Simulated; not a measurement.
# SrTiO₃: from ε₂ to the dielectric constant ε∞

Tausonite (SrTiO₃), space group Pm3̄m (No. 221), with a = 3.905 Å. The response was computed with PBEsol and spin–orbit coupling, from independent transitions between the bands, on a mesh of 8 × 8 × 8 k-points with the bands interpolated in between, with Gaussian lines of 0.17 eV full width.

All transitions between bands add to the electrons' share of the dielectric constant, ε∞, each weighted by the inverse of its energy.

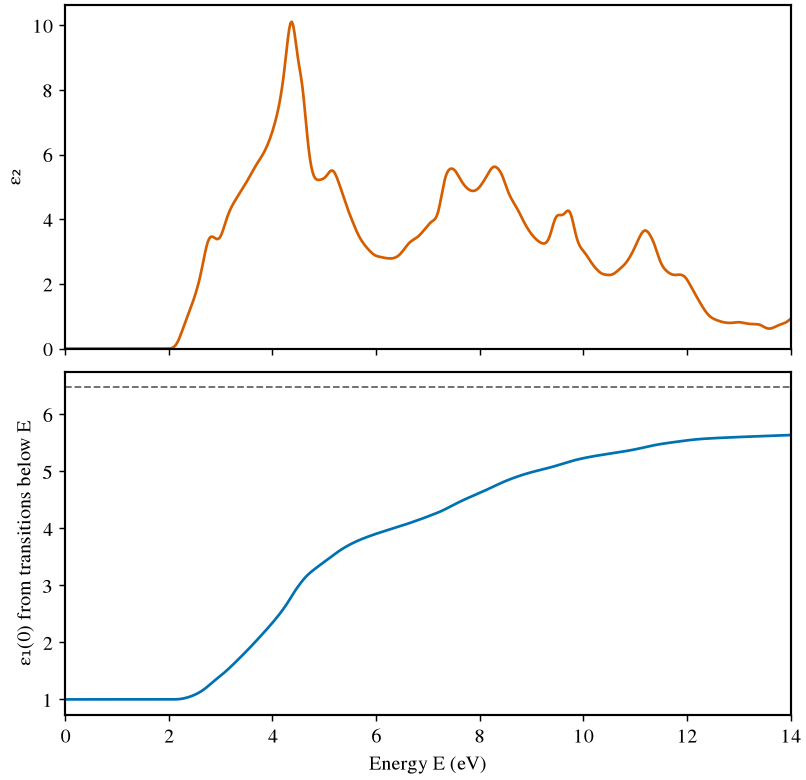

The lower curve adds up the transitions by ε₁(0) = 1 + (2/π) ∫ ε₂(E)/E dE, from zero to the energy on the axis. The dashed line marks where the run's own curve of ε₁ starts, 6.47. Half of what exceeds 1 is reached at 5.5 eV; transitions above 8 eV add 1.85. The integral ends at 5.64; the missing 0.84 belongs to transitions beyond the plot. Weighted with E instead of 1/E, the same integral counts electrons: up to 14 eV it comes to 8.1 electrons for each SrTiO₃.

Without local fields ε∞ as a rule comes out larger than with them. Excitons are missing, so measured absorption is stronger near its onset. PBEsol as a rule gives too small a gap, and with it too large a dielectric constant.

Measured cost: 3.7 min on 4 threads of Intel Xeon at 2.50GHz (Skylake/Cascade Lake), shared host (SCF, optical response and bands, PBEsol, spin-orbit, SrTiO3, 5 atoms, k-mesh 6×6×6, cutoff 420 eV, dense mesh 8×8×8).
